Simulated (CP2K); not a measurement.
# C2H3F3 (1,1,1-trifluoroethane) at PM6

Aim: the energy change on altering one bond length of C2H3F3 (1,1,1-trifluoroethane) at PM6, from 2 runs. 

Program for the calculation: CP2K 2026.2.

7 further runs of the same task are left out: 6 that didn't finish, 1 set aside as unsound or not needed.

**What was measured.**

NIST CCCBDB quotes, for the gas: dipole moment 2.32 D.

The runs below are set against these values where they give the same quantity.

## (1) Starting point

C2H3F3 has 8 atoms, charge 0, and is taken as a singlet. SMILES: `CC(F)(F)F`. Geometry: relaxed at PBE0-D4/def2-TZVP.

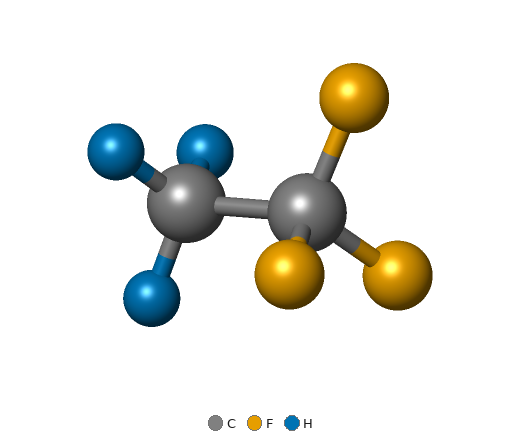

The structure, seen from a chosen angle (carbon grey, fluorine amber, hydrogen blue).

## (2) The energy at PM6

File molecule.inp:

```
&GLOBAL
  PROJECT molecule
  RUN_TYPE ENERGY
  PRINT_LEVEL MEDIUM
&END GLOBAL
&FORCE_EVAL
  METHOD Quickstep
  &DFT
    CHARGE 0
    MULTIPLICITY 1
    &QS
      METHOD PM6
      EPS_DEFAULT 1.0E-10
      &SE
        &COULOMB
          CUTOFF [angstrom] 50
          RC_RANGE [angstrom] 0
        &END COULOMB
        &EXCHANGE
          CUTOFF [angstrom] 50
          RC_RANGE [angstrom] 0
        &END EXCHANGE
      &END SE
    &END QS
    ! no periodic images
    &POISSON
      PERIODIC NONE
      POISSON_SOLVER ANALYTIC
    &END POISSON
    &SCF
      SCF_GUESS ATOMIC
      EPS_SCF 1.0E-07
      MAX_SCF 80
      ADDED_MOS 4
      &DIAGONALIZATION
        ALGORITHM STANDARD
      &END DIAGONALIZATION
      &MIXING
        METHOD DIRECT_P_MIXING
        ALPHA 0.4
      &END MIXING
    &END SCF
    ! extra output
    &PRINT
      &MOMENTS
        PERIODIC F
        REFERENCE COM
        MAX_MOMENT 1
      &END MOMENTS
      &MO ON
        ENERGIES T
        OCCUPATION_NUMBERS T
        NDIGITS 6
        &EACH
          QS_SCF 0
        &END EACH
        ADD_LAST NUMERIC
      &END MO
      &HIRSHFELD OFF
      &END HIRSHFELD
    &END PRINT
  &END DFT
  ! atoms, cell and kinds
  &SUBSYS
    &CELL
      ABC [angstrom] 11.2 10.6 11.1
      PERIODIC NONE
    &END CELL
    &COORD
      C      4.894500     5.055650     6.117900
      C      6.067500     5.307050     5.222700
      F      7.202700     4.815150     5.740300
      F      5.905100     4.738950     4.018700
      F      6.264100     6.617450     5.016500
      H      5.068300     5.532950     7.081300
      H      4.771900     3.982550     6.257600
      H      3.997300     5.470250     5.660400
    &END COORD
  &END SUBSYS
&END FORCE_EVAL
```

Started as:

```bash
$ OMP_NUM_THREADS=1 cp2k.psmp -i molecule.inp -o molecule.out
```

The log of the run (excerpt; [...] marks lines left out):

```text
CP2K| version string:                                       CP2K version 2026.2
[...]
 GLOBAL| Method name                                                        CP2K
[...]
 GLOBAL| Run type                                                         ENERGY
[...]
                             - Atoms:                                          8
[...]
                             - Spherical basis functions:                     23
[...]
 Number of electrons:                                                         32
[...]
     1 P_Mix/Diag. 0.40E+00    0.0     0.79636876       -56.9305049877 -5.69E+01
[...]
    21 DIIS/Diag.  0.60E-07    0.0     0.00000009       -62.4818041594 -8.53E-14
  *** SCF run converged in    21 steps ***
  Core-core repulsion energy [eV]:                           2699.43224212742871
  Core Hamiltonian energy [eV]:                             -2835.43615432483148
  Two-electron integral energy [eV]:                        -3128.42488966927158
  Electronic energy [eV]:                                   -4399.64859915946727
  Total energy [eV]:                                        -1700.21635703203833
  Atomic reference energy [eV]:                              1692.67328110543735
  Heat of formation [kcal/mol]:                              -173.94747698685529
[...]
 SE_DIPOLE| Moment [Debye]          1.80542886       0.38627636      -1.37812482
 SE_DIPOLE| Derivative [a.u.]       0.00000000       0.00000000       0.00000000
 ENERGY| Total FORCE_EVAL ( QS ) energy [hartree]            -62.481804159415773
[...]
```

Run time: 1.3 s. Hardware: 1 thread of Intel Xeon at 2.70GHz, shared host; peak memory 0.23 GiB.

## (3) The distorted shape

File run.inp:

```
&GLOBAL
    PROJECT_NAME run
    RUN_TYPE ENERGY
    PRINT_LEVEL MEDIUM
&END GLOBAL

&FORCE_EVAL
    METHOD QS
    &DFT
        &QS
            METHOD PM6
            EPS_DEFAULT 1.0E-10
            &SE
                &COULOMB
                    CUTOFF [angstrom] 50
                    RC_RANGE [angstrom] 0
                &END COULOMB
                &EXCHANGE
                    CUTOFF [angstrom] 50
                    RC_RANGE [angstrom] 0
                &END EXCHANGE
            &END SE
        &END QS
        # no periodic images
        &POISSON
            PERIODIC NONE
            POISSON_SOLVER ANALYTIC
        &END POISSON
        &SCF
            SCF_GUESS ATOMIC
            EPS_SCF 1.0E-07
            MAX_SCF 80
            ADDED_MOS 4
            &DIAGONALIZATION
                ALGORITHM STANDARD
            &END DIAGONALIZATION
            &MIXING
                METHOD DIRECT_P_MIXING
                ALPHA 0.4
            &END MIXING
        &END SCF
        &PRINT
            &MOMENTS
                PERIODIC F
                REFERENCE COM
                MAX_MOMENT 1
            &END MOMENTS
            &MO ON
                ENERGIES T
                OCCUPATION_NUMBERS T
                NDIGITS 6
                &EACH
                    QS_SCF 0
                &END EACH
                ADD_LAST NUMERIC
            &END MO
            &HIRSHFELD OFF
            &END HIRSHFELD
        &END PRINT
    &END DFT
    &SUBSYS
        &CELL
            ABC 11.8 10.8 11.5
            PERIODIC NONE
        &END CELL
        &COORD
            C      4.901231     5.092796     6.541714
            C      6.660769     5.469904     5.198886
            F      7.795969     4.978004     5.716486
            F      6.498369     4.901804     3.994886
            F      6.857369     6.780304     4.992686
            H      5.075031     5.570096     7.505114
            H      4.778631     4.019696     6.681414
            H      4.004031     5.507396     6.084214
        &END COORD
    &END SUBSYS
&END FORCE_EVAL
```

Started as:

```bash
$ OMP_NUM_THREADS=1 cp2k.psmp -i run.inp -o run.out
```

The log of the run (excerpt; [...] marks lines left out):

```text
CP2K| version string:                                       CP2K version 2026.2
[...]
 GLOBAL| Method name                                                        CP2K
[...]
 GLOBAL| Run type                                                         ENERGY
[...]
                             - Atoms:                                          8
[...]
                             - Spherical basis functions:                     23
[...]
 Number of electrons:                                                         32
[...]
     1 P_Mix/Diag. 0.40E+00    0.0     0.81033005       -57.1217558682 -5.71E+01
[...]
    20 DIIS/Diag.  0.60E-07    0.0     0.00000007       -62.3651225067 -1.42E-14
  *** SCF run converged in    20 steps ***
  Core-core repulsion energy [eV]:                           2506.20246556437905
  Core Hamiltonian energy [eV]:                             -2825.62557182395676
  Two-electron integral energy [eV]:                        -2755.23636306127537
  Electronic energy [eV]:                                   -4203.24375335459445
  Total energy [eV]:                                        -1697.04128779021585
  Atomic reference energy [eV]:                              1692.67328110543735
  Heat of formation [kcal/mol]:                              -100.72863506509943
[...]
 SE_DIPOLE| Moment [Debye]          2.54411316       0.54460437      -1.94188714
 SE_DIPOLE| Derivative [a.u.]       0.00000000       0.00000000       0.00000000
 ENERGY| Total FORCE_EVAL ( QS ) energy [hartree]            -62.365122506672208
[...]
```

Run time: 1.3 s. Hardware: 1 thread of Intel Xeon at 2.70GHz, shared host; peak memory 0.23 GiB.

## (4) Summary of results

At PM6:

| quantity | value |
| --- | --- |
| first shape: total energy | -62.48180 Eh |
| first shape: dipole moment | 2.30 D |
| first shape: HOMO energy | -13.89 eV |
| first shape: LUMO energy | 1.58 eV |
| first shape: HOMO–LUMO gap | 15.48 eV |
| first shape: heat of formation | -173.9 kcal/mol |
| distorted shape: total energy | -62.36512 Eh |
| distorted shape: dipole moment | 3.25 D |
| distorted shape: HOMO energy | -11.02 eV |
| distorted shape: LUMO energy | -1.45 eV |
| distorted shape: HOMO–LUMO gap | 9.57 eV |
| distorted shape: heat of formation | -100.7 kcal/mol |
| energy change with the C1–C2 bond stretched from 1.497 to 2.245 Å | 3.175 eV |

One bond (distorted shape) is far stretched, which a spin-restricted single reference describes badly. With the C1–C2 bond stretched from 1.497 to 2.245 Å the energy rises by 3.18 eV (73 kcal/mol). The first shape isn't relaxed at this level, so the change isn't measured from a minimum. A restricted reference can't describe the breaking bond well at this length. Experiment gives 2.32 D for the dipole moment (NIST CCCBDB), so the computed value is 0.02 D (0.7 %) too low.
